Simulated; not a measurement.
# How well the gap of ZnSe (Stilleite) can be computed

The study climbs from cheap functionals to G0W0 on ZnSe (Stilleite) and then asks what each convergence step is worth.

Calculated with an electronic-structure code; density functionals, hybrids, G0W0, plane waves, PAW.

**What was measured.**

- Gap 2.695 ± 0.003 eV: excitonic gap from free-exciton PL, not corrected for exciton binding; photoluminescence; 300 K; bulk crystal (Bridgman-grown crystal, polished and etched) (“Alloy Disordering Effects on the Thermal Conductivity and Energy Gap Temperature Dependence of Cd1−xZnxSe Ternary Crystals Grown by the Bridgman Method”, 2023, pmc:10253836).

## Step 1: Starting point

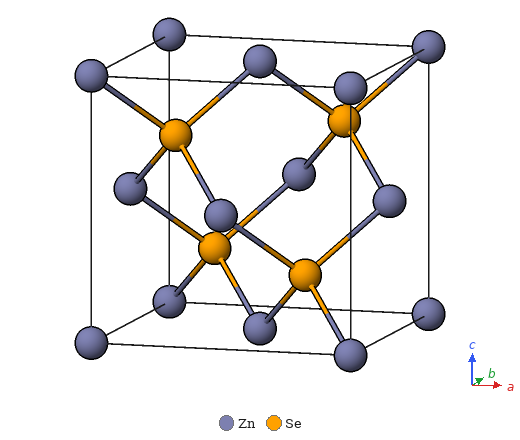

The cell as given, slightly off an axis (zinc blue, selenium orange). This picture shows the conventional cell, with its axes. Bonds to atoms that aren't drawn are left out. Some periodic images of atoms are drawn too.

Structure file:

```cif
data_structure
_symmetry_space_group_name_H-M 'P 1'
_symmetry_Int_Tables_number 1
_cell_length_a 4.0076
_cell_length_b 4.0076
_cell_length_c 4.0076
_cell_angle_alpha 60.000
_cell_angle_beta 60.000
_cell_angle_gamma 60.000
_cell_volume 45.51
loop_
_atom_site_label
_atom_site_type_symbol
_atom_site_fract_x
_atom_site_fract_y
_atom_site_fract_z
_atom_site_occupancy
Zn1 Zn 0.00000 0.00000 0.00000 1
Se2 Se 0.25000 0.25000 0.25000 1
```

The cell and positions come from the Crystallography Open Database and are kept as given unless a step says otherwise.

## Step 2: PBE bands

The cheap functional maps the bands first; the places of the edges decide which points the dearer methods must see.

This step: DFT, PBE, plane waves, PAW; PAW set soft_1.

Contents of input.yaml:

```yaml
crystal:
  lattice:
    - [0.0, 2.8338, 2.8338]
    - [2.8338, 0.0, 2.8338]
    - [2.8338, 2.8338, 0.0]
  atoms:
    - { symbol: Zn, position: [0.0, 0.0, 0.0] }
    - { symbol: Se, position: [0.25, 0.25, 0.25] }
kpoints:
  mp_grid: { grid: [8, 8, 8] }
  band_path:
    path:
      - [[0.0, 0.0, 0.0], [-0.5, -0.5, 0.0], [-0.375, -0.375, 0.25]]
      - [[-0.375, 0.0, 0.375], [0.0, 0.0, 0.0], [0.0, 0.0, 0.5], [-0.5, -0.25, 0.25], [-0.5, -0.5, 0.0]]
    npoints: 10
hamiltonian:
  xc: pbe
  pseudopotentials: { kind: paw, paw: { folder: soft_1 } }
scf:
  occupations: { method: fermi_dirac, width: 0.02 }
  n_extra_bands: 4
output:
  eigenvalues: true
  write_density: true
  write_potential: true
  elf: true
  volumetric_format: npy
```

Run with:

```bash
> dft run input.yaml --threads 3 --pin off --max-ram 92160MiB --backend cuda --events-out ev --progress --plain --runs-dir out --devices 1 --max-vram 13GiB
```

Numbers of over 12 decimals in the logs are rounded to 6 here.

Output:

```text
scf.n_extra_bands = 4 over 14 filled bands (N_el = 28.0): the run solves 18 bands
GPUs: using 1 of 1 available (devices: 1).
Engine: dft, x86_64-unknown-linux-gnu
Pseudopotentials: kind: paw
Pseudopotential: Zn, paw, valence charge 12, recommended cutoff 420 eV (normal), soft_1/Zn.paw
Pseudopotential: Se, paw, valence charge 16, recommended cutoff 420 eV (normal), soft_1/Se.paw
Functional definition: PBE
  parameter kappa = 0.804
  parameter beta = 0.066725
  exchange = pbe_x(kappa = kappa, mu = beta*pi^2/3)
  correlation = pbe_c(beta = beta)
device memory: the entry about to start is reckoned to put 0.8 GiB on a device that reports 61.1 GiB free (of which the cap on the GPU budget leaves the run 13.0 GiB)
GPU FFT provider: cuFFT
GPU libraries: cuBLAS 13.8.2, cuFFT 12.4.0, cuSOLVER 12.3.4
Crystal: 2 atoms, lattice volume = 45.513 Å³
Basis set: ecut = 420 eV, 893 PW (Γ)
Bands: 18, of which v1, the nominal top of the filled ones, is band 14 counted from 1 (13 counted from 0)
Symmetry: 24 space group operations
Space group: F-43m (ITA 216), of the structure as read, at distance tolerance 3.6e-5 Å
k-points: 29 of 512 (time reversal used)
Non-local potential: Zn, projectors of the file, l = 0: 2, l = 1: 2, l = 2: 3, l = 3: 1
Non-local potential: Se, projectors of the file, l = 0: 2, l = 1: 2, l = 2: 3, l = 3: 1
PAW form: soft (Blöchl's): semilocal exchange-correlation on the pseudo side does not see the compensation charge
PAW one-centre angular grid: Zn, 590 points (default); XC on 64 Gauss nodes
PAW one-centre angular grid: Se, 590 points (default); XC on 64 Gauss nodes
Initial density: superposition of atomic densities (chi_scale 0.1, normalization cell, long waves kept (reshape's long-wave potential 0.00 eV rms))
Initial wavefunctions: pseudopotential atomic-orbital guess
GPU buffer pool allocated for 19683 grid points (all kernels)
GPU transforms: local potential and band sums: pruned to the plane-wave sphere, on 25×27×27
Functional: x = pbe(κ = 0.804, μ = 0.219515), c = pbe(β = 0.066725)
SCF iter   1: F=—  HF=-8789.872758 eV  |F-HF|=—  |Δ(HF+E_count)|=         —  Δρ=6.16e-2  dr2=1.06e0  ethr=3.10e-3  ⟨swp⟩=6.2  Hψ=2841  notcnv=0
preconditioner: auto → none  [insulator: Δε(μ)=1.156 eV  Ē_g=12.790 eV  σ=0.020 eV  W_gap=1.00  n_scr=14 (ndim 8)  ℏωp=23.4 eV  f_vac=0.060  D(μ)=0.00/eV (n_scr^D=0)  ε∞_Penn≈4.3]
SCF iter   2: F=—  HF=-8789.629472 eV  |F-HF|=—  |Δ(HF+E_count)|=   2.43e-1  Δρ=2.57e-2  dr2=2.00e-1  ethr=3.10e-3  ⟨swp⟩=3.0  Hψ=1208  notcnv=0
SCF iter   3: F=—  HF=-8789.542932 eV  |F-HF|=—  |Δ(HF+E_count)|=   8.65e-2  Δρ=1.23e-2  dr2=3.65e-2  ethr=7.13e-4  ⟨swp⟩=2.1  Hψ=1104  notcnv=0
SCF iter   4: F=—  HF=-8789.537356 eV  |F-HF|=—  |Δ(HF+E_count)|=   5.58e-3  Δρ=2.80e-3  dr2=2.07e-3  ethr=1.30e-4  ⟨swp⟩=2.0  Hψ=1103  notcnv=0
SCF iter   5: F=—  HF=-8789.537660 eV  |F-HF|=—  |Δ(HF+E_count)|=   3.03e-4  Δρ=1.03e-3  dr2=3.13e-4  ethr=7.39e-6  ⟨swp⟩=2.0  Hψ=899  notcnv=0
SCF iter   6: F=—  HF=-8789.537764 eV  |F-HF|=—  |Δ(HF+E_count)|=   1.04e-4  Δρ=7.93e-5  dr2=2.18e-6  ethr=1.12e-6  ⟨swp⟩=2.0  Hψ=945  notcnv=0
SCF iter   7: F=—  HF=-8789.537779 eV  |F-HF|=—  |Δ(HF+E_count)|=   1.50e-5  Δρ=3.67e-5  dr2=5.41e-7  ethr=7.77e-9  ⟨swp⟩=2.0  Hψ=928  notcnv=0
SCF iter   8: F=-8789.537778 eV  HF=-8789.537778 eV  |F-HF|=3.77e-8  |Δ(HF+E_count)|=   1.37e-7  Δρ=1.39e-5  dr2=4.75e-8  ethr=3.57e-10  ⟨swp⟩=1.0  Hψ=1566  notcnv=0
SCF 1 converged in 8 iterations: F = -8789.537778 eV  dr2 = 4.75e-8
[...]
device memory: the entry about to start is reckoned to put 1.0 GiB on a device that reports 54.0 GiB free (of which the cap on the GPU budget leaves the run 13.0 GiB)
NSCF: frozen V_eff on 62 k-points, pencils in batches of 32, up to order 80
SCF converged after 8 iterations
Free energy (F): -8789.537778 eV
Harris-Foulkes:  -8789.537778 eV  (|F-HF|=3.77e-8)
Internal energy: -8789.537778 eV  (E = F + TS)
E sigma→0 (E₀):  -8789.537778 eV
Fermi energy:    7.194677 eV
--- Per-component energies (eV) ---
  E_band       = -388.199965
  E_kinetic    = 258.346434
  E_local      = -4840.004040  (includes V_loc(G=0)·N_el)
  E_nonlocal   = 465.988597
  E_hartree    = 2238.777702
  E_xc         = -163.571203
  E_vxc        = -141.448009  (∫ρ·V_xc dr)
  E_paw        = -4028.131764  (= ΣΔE_a)
  E_vpaw       = -608.645337  (= ΣTr[D̂ρ^β])
  E_aug_tail   = -0.000658  (compensation charges beyond the density's cutoff)
  E_ewald      = -2720.942845
  E_smearing   = -0.000000  (= −TS)
  E_closure    = 0.000000  (closes the sum)
  Σ components = -8789.537778   (vs F -8789.537778, Δ=0.00e0)
--- Band table (eV; the first three rows and the last of 29) ---
  k-point 0: bands = [... 10 lower, 0.3716, 6.5414, 6.5414, 6.5414, 7.8259, 12.3501, 12.3501, 12.3501]
  k-point 1: bands = [... 10 lower, 0.3702, 5.2251, 6.3894, 6.3894, 8.8110, 12.2887, 12.6037, 12.6037]
  k-point 2: bands = [... 10 lower, 0.3717, 3.4972, 6.0644, 6.0644, 9.2857, 12.9823, 12.9823, 13.1020]
  k-point 28: bands = [... 10 lower, 0.6714, 1.8564, 3.7810, 3.8790, 12.0240, 12.0861, 13.5097, 14.2540]
```

Elapsed: 6.9 s, on 1 × NVIDIA H100 80GB HBM3 (shared by 6 runs) with 3 threads of AMD EPYC 7R13 (Zen 3), shared host; peak memory 0.91 GiB.

The column dr2 measures how far the density is from self-consistency, as an energy; F and HF (Harris–Foulkes) agree once it is small.

Numbers from this step:

```
filled bands         : 14
gap                  : 1.285 eV
valence top at       : Γ
conduction bottom at : Γ
least direct gap     : 1.285 eV
```

The gap is direct, at Γ.

The electronic bands at the labelled points (eV, zero at the top of the highest nominally filled band):

| point | band 11 | band 12 | band 13 | band 14 | band 15 | band 16 | band 17 | band 18 |
| --- | --- | --- | --- | --- | --- | --- | --- | --- |
| Γ | -6.17 | 0.00 | 0.00 | 0.00 | 1.28 | 5.81 | 5.81 | 5.81 |
| X | -5.99 | -4.75 | -2.19 | -2.19 | 2.99 | 3.46 | 10.72 | 11.25 |
| U | -5.91 | -4.72 | -3.09 | -1.79 | 3.59 | 5.60 | 9.04 | 9.27 |
| jump to K | -5.91 | -4.72 | -3.09 | -1.79 | 3.59 | 5.60 | 9.04 | 9.27 |
| Γ | -6.17 | 0.00 | 0.00 | 0.00 | 1.28 | 5.81 | 5.81 | 5.81 |
| L | -6.01 | -5.23 | -0.87 | -0.87 | 2.54 | 6.39 | 6.39 | 8.57 |
| W | -5.87 | -4.68 | -2.76 | -2.66 | 5.48 | 5.54 | 6.97 | 7.71 |
| X | -5.99 | -4.75 | -2.19 | -2.19 | 2.99 | 3.46 | 10.72 | 11.25 |

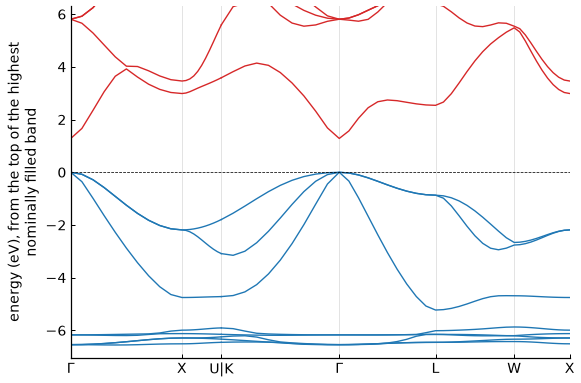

Electronic bands along the path; lines of filled and empty bands in two colours.

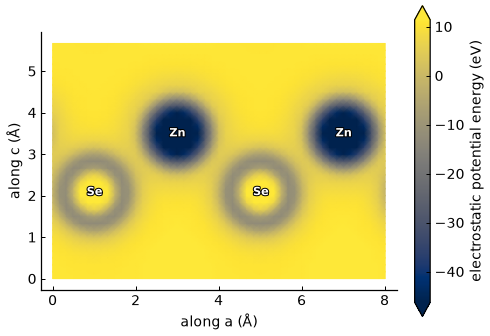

Electrostatic potential energy in the ac plane of a cell with a along [110], b along [-110] and c along [001] of the cube at fractional y = 0.000, with atoms of Zn and Se within 0.2 Å of it. With pseudopotentials it is smooth inside the atoms' cores, unlike the true potential. The map starts off the cell's origin, so that atoms lie inside it.

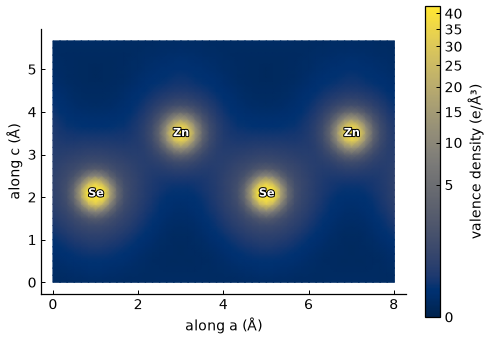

Valence density in the ac plane of a cell with a along [110], b along [-110] and c along [001] of the cube at fractional y = 0.000, with atoms of Zn and Se within 0.2 Å of it. It is the smooth field of the valence electrons, not physical close to the nuclei. The map starts off the cell's origin, so that atoms lie inside it. The colour scale is stretched toward low values.

## Step 3: PBE+SOC

The many-body steps leave out spin-orbit coupling, so its effect is taken from a two-component run, with twice the bands.

This step: DFT, PBE with spin-orbit coupling, plane waves, PAW; PAW set soft_1.

Contents of input.yaml:

```yaml
crystal:
  lattice:
    - [0.0, 2.8338, 2.8338]
    - [2.8338, 0.0, 2.8338]
    - [2.8338, 2.8338, 0.0]
  atoms:
    - { symbol: Zn, position: [0.0, 0.0, 0.0] }
    - { symbol: Se, position: [0.25, 0.25, 0.25] }
kpoints:
  mp_grid: { grid: [8, 8, 8] }
  band_path:
    path:
      - [0.0, 0.0, 0.0]
      - [-0.5, -0.5, 0.0]
      - [-0.375, -0.375, 0.25]
      - [-0.375, 0.0, 0.375]
      - [0.0, 0.0, 0.5]
      - [-0.5, -0.25, 0.25]
    npoints: 1
hamiltonian:
  xc: pbe
  pseudopotentials: { kind: paw_fr, paw: { folder: soft_1 } }
scf:
  occupations: { method: fermi_dirac, width: 0.02 }
  n_extra_bands: 8
magnetization:
  noncollinear: true
  spin_orbit: true
output:
  eigenvalues: true
```

Output:

```text
[...]
GPUs: using 1 of 1 available (devices: 1).
[...]
non-collinear run that drives no moment, with spin-orbit: no starting moment large enough to seed its density (crystal.atoms[].spin), no starting occupations that ask for one, no magnetisation constraint and no magnetic field, so the semilocal B_xc is pinned to zero
[...]
GPU FFT provider: cuFFT
[...]
k-point 0: bands = [... 24 lower, 6.6673, 6.6673, 6.6673, 6.6673, 7.8269, 7.8269, 12.2511, 12.2511, ... 4 higher]
  k-point 1: bands = [... 24 lower, 6.2757, 6.2757, 6.5073, 6.5171, 8.8140, 8.8140, 12.2819, 12.2819, ... 4 higher]
  k-point 2: bands = [... 24 lower, 5.9448, 5.9448, 6.1752, 6.1886, 9.2859, 9.2859, 12.9324, 12.9324, ... 4 higher]
  k-point 28: bands = [... 24 lower, 3.6673, 3.8438, 3.8934, 3.9103, 11.9199, 12.0217, 12.1013, 12.1696, ... 4 higher]
[key lines of the parts left out:]
SCF converged after 8 iterations
Magnetization: |M| = 0.0000 μB,  M = (+0.0000, +0.0000, +0.0000) μB
Free energy (F): -8789.767957 eV
Fermi energy:    7.254032 eV
```

Elapsed: 11 s, on 1 × NVIDIA H100 80GB HBM3 (shared by 6 runs) with 3 threads; peak memory 1 GiB.

Numbers from this step:

```
gap                  : 1.160 eV
valence top at       : Γ
conduction bottom at : Γ
least direct gap     : 1.160 eV
```

The gap stands −0.12 eV against PBE.

## Step 4: HSE06

HSE06 mixes in a quarter of exact exchange at short range. Exchange couples all pairs of k points, which makes a full band path dear, so levels are read on the mesh and at chosen points.

This step: DFT, HSE06, plane waves, PAW; PAW set soft_1.

Contents of input.yaml:

```yaml
crystal:
  lattice:
    - [0.0, 2.8338, 2.8338]
    - [2.8338, 0.0, 2.8338]
    - [2.8338, 2.8338, 0.0]
  atoms:
    - { symbol: Zn, position: [0.0, 0.0, 0.0] }
    - { symbol: Se, position: [0.25, 0.25, 0.25] }
kpoints:
  mp_grid: { grid: [4, 4, 4] }
  band_path:
    path:
      - [0.0, 0.0, 0.0]
      - [-0.5, -0.5, 0.0]
      - [-0.375, -0.375, 0.25]
      - [-0.375, 0.0, 0.375]
      - [0.0, 0.0, 0.5]
      - [-0.5, -0.25, 0.25]
    npoints: 1
hamiltonian:
  xc: hse06
  pseudopotentials: { kind: paw, paw: { folder: soft_1 } }
scf:
  occupations: { method: fixed }
  n_extra_bands: 4
output:
  eigenvalues: true
  write_density: true
  write_potential: true
  elf: true
  volumetric_format: npy
```

Output:

```text
[...]
GPUs: using 1 of 1 available (devices: 1).
[...]
davidson cushion auto → on  (no smearing: the cushion is to keep the highest requested band from converging to the state above it; pin scf.eigensolver.cushion to override)
[...]
GPU FFT provider: cuFFT
GPU libraries: cuBLAS 13.8.2, cuFFT 12.4.0, cuSOLVER 12.3.4
Crystal: 2 atoms, lattice volume = 45.513 Å³
Basis set: ecut = 420 eV, 893 PW (Γ)
[...]
E sigma→0 (E₀):  -8791.140042 eV
Fermi energy:    5.908644 eV
[...]
--- Band table (eV; the first three rows and the last of 8) ---
  k-point 0: bands = [... 10 lower, -2.0298, 5.9086, 5.9086, 5.9086, 8.3428, 12.8552, 12.8552, 12.8552]
  k-point 1: bands = [... 10 lower, -2.0304, 2.6852, 5.4102, 5.4102, 9.7969, 13.5140, 13.5140, 13.6460]
  k-point 2: bands = [... 10 lower, -1.8434, 0.3777, 4.9960, 4.9960, 9.5675, 13.4031, 13.4031, 15.6361]
  k-point 7: bands = [... 10 lower, -1.6870, 0.9909, 2.9150, 3.1360, 12.3381, 12.7950, 14.1113, 14.6748]
[key lines of the parts left out:]
Free energy (F): -8791.140042 eV
```

It took 18 s on 1 × NVIDIA H100 80GB HBM3 (shared by 6 runs) with 3 threads; peak memory 1 GiB.

Numbers from this step:

| Item | Value |
| --- | --- |
| gap | 2.434 eV |
| valence top at | Γ |
| conduction bottom at | Γ |
| least direct gap | 2.434 eV |

The gap stands +1.15 eV against PBE.

## Step 5: HSE06+SOC

This step: DFT, HSE06 with spin-orbit coupling, plane waves, PAW; PAW set soft_1.

input.yaml: that of step 4 with these lines changed.

```diff
@@ -21,6 +21,9 @@
   xc: hse06
-  pseudopotentials: { kind: paw, paw: { folder: soft_1 } }
+  pseudopotentials: { kind: paw_fr, paw: { folder: soft_1 } }
 scf:
   occupations: { method: fixed }
-  n_extra_bands: 4
+  n_extra_bands: 8
+magnetization:
+  noncollinear: true
+  spin_orbit: true
 output:
```

Output:

```text
[...]
GPUs: using 1 of 1 available (devices: 1).
[...]
GPU FFT provider: cuFFT
GPU libraries: cuBLAS 13.8.2, cuFFT 12.4.0, cuSOLVER 12.3.4
Crystal: 2 atoms, lattice volume = 45.513 Å³
Basis set: ecut = 420 eV, 893 PW (Γ)
Bands: 36, of which v1, the nominal top of the filled ones, is band 28 counted from 1 (27 counted from 0)
Symmetry: 24 space group operations + 24 with time reversal
[...]
--- Band table (eV; the first three rows and the last of 8) ---
  k-point 0: bands = [... 24 lower, 6.0505, 6.0505, 6.0505, 6.0505, 8.3430, 8.3430, 12.7577, 12.7577, ... 4 higher]
  k-point 1: bands = [... 24 lower, 5.2772, 5.2772, 5.5381, 5.5494, 9.7967, 9.7967, 13.4655, 13.4655, ... 4 higher]
  k-point 2: bands = [... 24 lower, 4.8645, 4.8645, 5.1247, 5.1247, 9.5673, 9.5673, 13.3724, 13.3724, ... 4 higher]
  k-point 7: bands = [... 24 lower, 2.7941, 2.9944, 3.1532, 3.1559, 12.3151, 12.3370, 12.7295, 12.8785, ... 4 higher]
[key lines of the parts left out:]
Magnetization: |M| = 0.0000 μB,  M = (+0.0000, +0.0000, +0.0000) μB
Free energy (F): -8789.792147 eV
Fermi energy:    6.050456 eV
```

It took 28 s on 1 × NVIDIA H100 80GB HBM3 (shared by 6 runs) with 3 threads; peak memory 1.4 GiB; 45 s of CPU time.

Numbers from this step:

| Property | Result |
| --- | --- |
| gap | 2.293 eV |
| valence top at | Γ |
| conduction bottom at | Γ |
| least direct gap | 2.293 eV |

The gap stands −0.14 eV against HSE06.

## Step 6: G0W0, 8×8×8 mesh, 189 empty bands, screening to 150 eV, hard PAW files

G0W0 replaces the xc potential by the self-energy, built once from these orbitals. Only a window of levels is corrected, while the sums run over the empty bands that the input names. This step takes hard PAW files.

This step: G0W0 on PBE, plane waves, PAW.

Contents of input.yaml:

```yaml
crystal:
  lattice:
    - [0.0, 2.8338, 2.8338]
    - [2.8338, 0.0, 2.8338]
    - [2.8338, 2.8338, 0.0]
  atoms:
    - { symbol: Zn, position: [0.0, 0.0, 0.0] }
    - { symbol: Se, position: [0.25, 0.25, 0.25] }
kpoints:
  mp_grid: { grid: [8, 8, 8] }
hamiltonian:
  xc: pbe
  pseudopotentials: { kind: paw, source: dft }
scf:
  occupations: { method: fixed }
gw:
  n_empty_bands: 189
  ecut_chi: 150
  qp_bands: [v2, c2]
  qp_kpoints: band_edges
  screening: { model: contour_deformation }
```

Output:

```text
GPUs: using 1 of 1 available (devices: 1).
[...]
GPU FFT provider: cuFFT
GPU libraries: cuBLAS 13.8.2, cuFFT 12.4.0, cuSOLVER 12.3.4
Crystal: 2 atoms, lattice volume = 45.513 Å³
Basis set: ecut = 660 eV, 1807 PW (Γ)
Bands: 22, of which v1, the nominal top of the filled ones, is band 18 counted from 1 (17 counted from 0)
Symmetry: 24 space group operations
[...]
k-points: 29 of 512 (time reversal used)
[...]
1    20     13.8975    -7.3839    -4.3705   -11.9728  0.7789    14.1169    14.1158  root
[...]
28    17      5.3869   -20.4351     3.1400   -16.3074  0.7378     4.3620     4.3993  root
    28    18      5.4867   -16.7701     2.4287   -13.4175  0.7436     4.5326     4.5628  root
    28    19     13.6284    -8.0722    -3.9940   -12.1185  0.7791    13.6808    13.6808  root
    28    20     13.7012   -10.0850    -4.8359   -15.3698  0.7556    14.1559    14.1501  root
[key lines of the parts left out:]
SCF converged after 8 iterations
Free energy (F): -12953.680224 eV
Fermi energy:    8.145973 eV
```

It took 45 s on 1 × NVIDIA H100 80GB HBM3 (shared by 6 runs) with 3 threads; peak memory 1.5 GiB.

This step gave:

- bands summed: 207
- RPA ε∞ on this mesh (eigenvalues): 7.378, 7.378, 7.378
- plane waves in the screening matrix: 181
- G0W0 gap on the mesh: 2.364 eV
- k of the valence top: 0, 0, 0
- k of the conduction bottom: 0, 0, 0
- starting gap on the mesh: 1.290 eV
- least direct G0W0 gap on the computed points: 2.364 eV

The gap on the mesh goes from 1.29 eV to 2.36 eV, a correction of +1.07 eV. Between the two edge states, bare exchange in place of the xc potential would open the gap by 6.76 eV, and correlation takes back 5.68 eV.

## Step 7: G0W0, 8×8×8 mesh, 408 empty bands, screening to 250 eV, hard PAW files

Bands and screening cutoff are moved together, since each hides the error of the other.

input.yaml: that of step 6 with these lines changed.

```diff
@@ -16,4 +16,4 @@
 gw:
-  n_empty_bands: 189
-  ecut_chi: 150
+  n_empty_bands: 408
+  ecut_chi: 250
   qp_bands: [v2, c2]
```

Output:

```text
GPUs: using 1 of 1 available (devices: 1).
[...]
GPU FFT provider: cuFFT
GPU libraries: cuBLAS 13.8.2, cuFFT 12.4.0, cuSOLVER 12.3.4
Crystal: 2 atoms, lattice volume = 45.513 Å³
Basis set: ecut = 660 eV, 1807 PW (Γ)
Bands: 22, of which v1, the nominal top of the filled ones, is band 18 counted from 1 (17 counted from 0)
Symmetry: 24 space group operations
[...]
k-points: 29 of 512 (time reversal used)
[...]
1    20     13.8975    -7.3839    -4.4412   -11.9728  0.7784    14.0455    14.0451  root
[...]
28    17      5.3869   -20.4351     3.0606   -16.3074  0.7377     4.2711     4.3199  root
    28    18      5.4867   -16.7701     2.3424   -13.4175  0.7436     4.4364     4.4766  root
    28    19     13.6284    -8.0722    -4.0633   -12.1185  0.7790    13.6115    13.6115  root
    28    20     13.7012   -10.0850    -4.9701   -15.3698  0.7557    14.0187    14.0160  root
[key lines of the parts left out:]
SCF converged after 8 iterations
Free energy (F): -12953.680224 eV
Fermi energy:    8.145973 eV
```

Wall time 2.2 min (1 × NVIDIA H100 80GB HBM3 (shared by 6 runs) with 3 threads); peak memory 2.7 GiB; 4 min of CPU time.

This step gave:

- bands summed: 426
- RPA ε∞ on this mesh (eigenvalues): 7.378, 7.378, 7.378
- plane waves in the screening matrix: 411
- G0W0 gap on the mesh: 2.345 eV
- k of the valence top: 0, 0, 0
- k of the conduction bottom: 0, 0, 0
- starting gap on the mesh: 1.290 eV
- least direct G0W0 gap on the computed points: 2.345 eV

Against the run with 8×8×8 mesh, 189 empty bands, screening to 150 eV, hard PAW files, the gap moves by −0.019 eV.

(Continued in part 2 of 2.)

[Paths, hosts, dates, memory and timing lines, banners, echoed tables and standing remarks are left out of the program output.]

[Logs are printed without paths, hosts, clocks, repeated set-up lines and the standing remarks that a program may print on its own settings, such as how far it seeks lower states.]

[Runs of the session that timed out or met a known fault of the program may be left out.]

[Cells called generated may have been cut or substituted from an entry of the Crystallography Open Database or the Materials Project.]

[Hosts, paths, dates, database ids (printed as entryN), source tags and the programs' standing remarks are cut or masked in the printed files.]
